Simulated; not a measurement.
**AlAs+ (quartet): one geometry, many settings at distance Al1–As2 = 5.712 Å**

Aim: run AlAs+ (quartet) at one geometry under a spread of methods and options, and see what each costs and gives.

The runs use an electronic-structure code, Gaussian basis; the settings change from run to run.

16 further runs of the same task are left out: 2 for a known fault of the program, 13 that didn't finish, 1 set aside as unsound or not needed.

### 1 The geometry

The geometry derives from a PBE0/def2-TZVP stationary point (not a proven minimum). One bond is set to the value named and the two fragments are kept rigid. No spin-orbit coupling is included. The filled d shell of As may be among the frozen orbitals whatever the setting's name suggests; the logs give the count.

2 atoms, charge 1, spin multiplicity 4.

Atoms are counted from 1 here; the program's logs count them from 0.

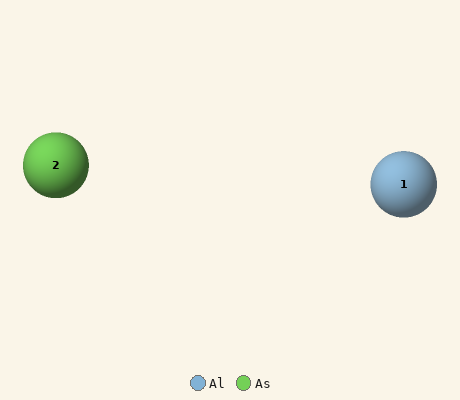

The structure; aluminium light blue, arsenic green; atoms are numbered from 1 in the order of the file.

### 2 MP2 on ROHF/STO-3G

Input file in.yaml:

```yaml
crystal:
  periodic: [false, false, false]
  atoms:
    - {symbol: Al, position_ang: [0.000000, 0.000000, 0.000000]}
    - {symbol: As, position_ang: [0.000000, 0.000000, 5.712000]}
basis:
  gaussian: {orbitals: STO-3G}
total_charge: 1
magnetization: {spin_polarized: false, initial_magnetization: 3}
correlation: {method: mp2, electrons: all}
```

Command:

```console
$ dft run in.yaml --threads 1 --pin off --events-out ev --progress --plain --max-ram 2393MiB
```

The program printed:

```text
Functional definition: HF
  name "HF"
  cite "Fock, Z. Phys. 61, 126 (1930) doi:10.1007/BF01340294"
  parent pbe
  exchange = exact_x
  correlation = 0
256 factors; integrals over basis functions are off by at most 2.9e-6 eV
mean field evaluation 1: about -66617.3715 eV, gradient 3.2e0 eV
mean field evaluation 2: about -66617.3715 eV, gradient 3.2e0 eV
mean field evaluation 4: about -66617.3942 eV, gradient 8.2e-2 eV
mean field evaluation 8: about -66617.3943 eV, gradient 5.5e-7 eV
mean field -66617.39434840 eV, -2448.1440874119 hartree, gradient 5.5e-7 eV, S^2 3.750000; 0 other end points of the search recorded, 0 dependent functions left out
reference -66617.39434840 eV, -2448.1440874119 hartree; 24, 21 occupied and 3, 6 virtual orbitals, 256 factors
second order -0.78696080 eV of doubles, -0.00000027 eV of singles
Total energy: -66618.18130947 eV, -2448.1730076979 hartree
```

Wall time 0.12 s (1 thread of Arm Neoverse V2, shared host).

### 3 NEVPT2(3,9)/def2-SVP

Input file in.yaml:

```yaml
crystal:
  periodic: [false, false, false]
  atoms:
    - {symbol: Al, position_ang: [0.000000, 0.000000, 0.000000]}
    - {symbol: As, position_ang: [0.000000, 0.000000, 5.712000]}
basis:
  gaussian: {orbitals: def2-SVP, point_charges: [{charge: -0.50, position_ang: [4.853, 0.198, 0.761]}]}
total_charge: 1
magnetization: {spin_polarized: false, initial_magnetization: 3}
correlation: {method: sc_nevpt2, electrons: valence, active_space: {window: {electrons: 3, orbitals: 9}}}
```

Same command.

The program printed:

```text
Functional definition: HF
  name "HF"
  cite "Fock, Z. Phys. 61, 126 (1930) doi:10.1007/BF01340294"
  parent pbe
  exchange = exact_x
  correlation = 0
474 factors; integrals over basis functions are off by at most 2.1e-4 eV
mean field evaluation 1: about -67363.0894 eV, gradient 8.8e0 eV
mean field evaluation 2: about -67363.0911 eV, gradient 8.7e0 eV
mean field evaluation 4: about -67363.3050 eV, gradient 7.2e-1 eV
mean field evaluation 8: about -67363.3129 eV, gradient 8.4e-2 eV
mean field -67363.31303483 eV, -2475.5560935363 hartree, gradient 3.2e-6 eV, S^2 3.750000; 0 other end points of the search recorded, 0 dependent functions left out
reference -67363.31303483 eV, -2475.5560935363 hartree; 24, 21 occupied and 26, 29 virtual orbitals, 474 factors
state -67363.70927696 eV, -2475.5706551661 hartree
state -67363.70927696 eV, -2475.5706551661 hartree; corrected -67368.98387645 eV, -2475.7644931221 hartree
WARN: 1 active orbitals are nearly empty or full. The corrections depend on them more than the energy does, and are more stable in an active space without them
Total energy: -67368.98387645 eV, -2475.7644931221 hartree
```

Run time: 7 s. Hardware: 1 thread of Arm Neoverse V2, shared host.

From the report: 84 determinants; active occupations 0.99, 0.99, 0.99, 0.00, 0.00, 0.00, 0.00, 0.00, 0.00. The report marks this result as in doubt.

### 4 CCSDT(Q)/B on ROHF/6-31G*

Input file in.yaml:

```yaml
crystal:
  periodic: [false, false, false]
  atoms:
    - {symbol: Al, position_ang: [0.000000, 0.000000, 0.000000]}
    - {symbol: As, position_ang: [0.000000, 0.000000, 5.712000]}
basis:
  gaussian: {orbitals: "6-31G*"}
total_charge: 1
magnetization: {spin_polarized: false, initial_magnetization: 3}
correlation: {method: ccsdt_q_b, electrons: outside_noble_gas}
scf: {lower_state_search: light}
```

Launched as before.

The program printed, shortened:

```text
Functional definition: HF
  name "HF"
  cite "Fock, Z. Phys. 61, 126 (1930) doi:10.1007/BF01340294"
  parent pbe
[...]
755 factors; integrals over basis functions are off by at most 1.4e-7 eV
[...]
mean field -67363.35357369 eV, -2475.5575833122 hartree, gradient 4.6e-6 eV, S^2 3.750000; 0 other end points of the search recorded, 0 dependent functions left out
[...]
19 core orbitals not correlated: weight in the atoms' cores, before any rotation towards them, 1.000 or more for the frozen orbitals, at most 0.000 for the correlated occupied ones
reference -67363.35357369 eV, -2475.5575833122 hartree; 5, 2 occupied and 30, 33 virtual orbitals, 755 factors
second order -2.20203791 eV of doubles, -0.00768538 eV of singles
cycle   1  -2.72954055 eV  change   -5.2e-1 eV  update   6.9e-2
[...]
cycle  18  -2.98959633 eV  change    1.4e-8 eV  update   6.5e-7
perturbative correction -0.00154222 eV, -0.0000566756 hartree
Total energy: -67366.34471224 eV, -2475.6675056263 hartree
```

Wall time 7.5 s (1 thread of Arm Neoverse V2, shared host).

From the report: correlation -2.9911 eV; T1 0.006; largest double amplitude 0.08.

### 5 CCSDT(Q)/B/STO-3G

Input file in.yaml:

```yaml
crystal:
  periodic: [false, false, false]
  atoms:
    - {symbol: Al, position_ang: [0.000000, 0.000000, 0.000000]}
    - {symbol: As, position_ang: [0.000000, 0.000000, 5.712000]}
basis:
  gaussian: {orbitals: STO-3G}
total_charge: 1
magnetization: {spin_polarized: false, initial_magnetization: 3}
hamiltonian: {xc: {name: r2SCAN}}
correlation: {method: ccsdt_q_b, electrons: valence}
output: {forces: true}
```

Same command.

The program printed, shortened:

```text
Functional definition: r2SCAN
  name "r2SCAN"
  cite "Furness, Kaplan, Ning, Perdew & Sun, J. Phys. Chem. Lett. 11, 8208 (2020) doi:10.1021/acs.jpclett.0c02405"
  cite "Furness, Kaplan, Ning, Perdew & Sun, J. Phys. Chem. Lett. 11, 9248 (2020) doi:10.1021/acs.jpclett.0c03077"
  parent r2scan
[...]
311 factors; integrals over basis functions are off by at most 3.9e-8 eV
[...]
mean field -66663.43331438 eV, -2449.8359882055 hartree, gradient 2.7e-6 eV, S^2 3.750000; 6 other end points of the search recorded, 0 dependent functions left out
14 core orbitals not correlated: weight in the atoms' cores, before any rotation towards them, 1.000 or more for the frozen orbitals, at most 0.000 for the correlated occupied ones
reference -66617.29359240 eV, -2448.1403846974 hartree; 10, 7 occupied and 3, 6 virtual orbitals, 311 factors
second order -0.60081673 eV of doubles, -0.00413478 eV of singles
cycle   1  -0.87063092 eV  change   -2.7e-1 eV  update   5.9e-2
[...]
cycle  12  -1.05559292 eV  change    1.5e-7 eV  update   1.3e-7
perturbative correction -0.00000000 eV, -0.0000000001 hartree
[...]
Total energy: -66618.34918532 eV, -2448.1791770217 hartree
Atom 0 at     0.000000     0.000000     0.000000 Å, force     0.000000     0.000000     0.007269 eV/Å
Atom 1 at     0.000000     0.000000     5.712000 Å, force     0.000000    -0.000000    -0.007269 eV/Å
Dipole moment:     0.000000    -0.000000    -4.054914 e Å
```

Run time: 16 s. Hardware: 1 thread of Arm Neoverse V2, shared host; peak memory 0.45 GiB.

From the report: correlation -1.0556 eV; T1 0.005; largest double amplitude 0.13. The orbitals are Kohn-Sham ones, so correlation energy and T1 don't compare with those on Hartree-Fock orbitals.

### 6 CCSDTQ on ROHF/STO-3G

Input file in.yaml:

```yaml
crystal:
  periodic: [false, false, false]
  atoms:
    - {symbol: Al, position_ang: [0.000000, 0.000000, 0.000000]}
    - {symbol: As, position_ang: [0.000000, 0.000000, 5.712000]}
basis:
  gaussian: {orbitals: STO-3G, fitting: {mean_field: def2-universal-jkfit}}
total_charge: 1
magnetization: {spin_polarized: false, initial_magnetization: 3}
correlation: {method: ccsdtq, electrons: outside_noble_gas}
output: {forces: true}
```

The command is unchanged.

The program printed, shortened:

```text
Functional definition: HF
  name "HF"
  cite "Fock, Z. Phys. 61, 126 (1930) doi:10.1007/BF01340294"
  parent pbe
[...]
394 factors; integrals over basis functions are off by at most 1.7e-2 eV
[...]
mean field -66617.40579676 eV, -2448.1445081314 hartree, gradient 5.4e-7 eV, S^2 3.750000; 0 other end points of the search recorded, 0 dependent functions left out
19 core orbitals not correlated: weight in the atoms' cores, before any rotation towards them, 1.000 or more for the frozen orbitals, at most 0.000 for the correlated occupied ones
reference -66617.40579676 eV, -2448.1445081314 hartree; 5, 2 occupied and 3, 6 virtual orbitals, 394 factors
second order -0.60200111 eV of doubles, -0.00000027 eV of singles
cycle   1  -0.86712550 eV  change   -2.7e-1 eV  update   5.9e-2
[...]
cycle  11  -1.05102491 eV  change   -1.3e-7 eV  update   2.0e-8
[...]
Total energy: -66618.45682166 eV, -2448.1831325842 hartree
Atom 0 at     0.000000     0.000000     0.000000 Å, force    -0.000000     0.000000     0.007476 eV/Å
Atom 1 at     0.000000     0.000000     5.712000 Å, force     0.000000    -0.000000    -0.007476 eV/Å
Dipole moment:     0.000000    -0.000000    -4.052520 e Å
```

Wall time 31 s (1 thread of Arm Neoverse V2, shared host).

From the report: correlation -1.0510 eV; T1 0.000; largest double amplitude 0.13.

### 7 All runs side by side

 † marks a result that the program doubts.

| level | correlated | functions | energy (eV) | time |
| --- | --- | --- | --- | --- |
| MP2 on ROHF/STO-3G | all | 27 | -66618.1813 | 0.12 s |
| NEVPT2(3,9)/def2-SVP (beside a point charge) † | valence | 50 | -67368.9839 | 7 s |
| CCSDT(Q)/B on ROHF/6-31G* | outside noble gas | 54 | -67366.3447 | 7.5 s |
| CCSDT(Q)/B/STO-3G (on r2SCAN orbitals) | valence | 27 | -66618.3492 | 16 s |
| CCSDTQ on ROHF/STO-3G | outside noble gas | 27 | -66618.4568 | 31 s |

### 8 Outcome

| quantity | value |
| --- | --- |
| runs | 5 |
| quickest | MP2 on ROHF/STO-3G, 0.12 s |
| slowest | CCSDTQ on ROHF/STO-3G, 31 s |

Total energies in different bases, with other cores or another treatment of relativity can't be set against each other. CCSDTQ on ROHF/STO-3G took 259 times as long as MP2 on ROHF/STO-3G; the jobs differ in more than the method.
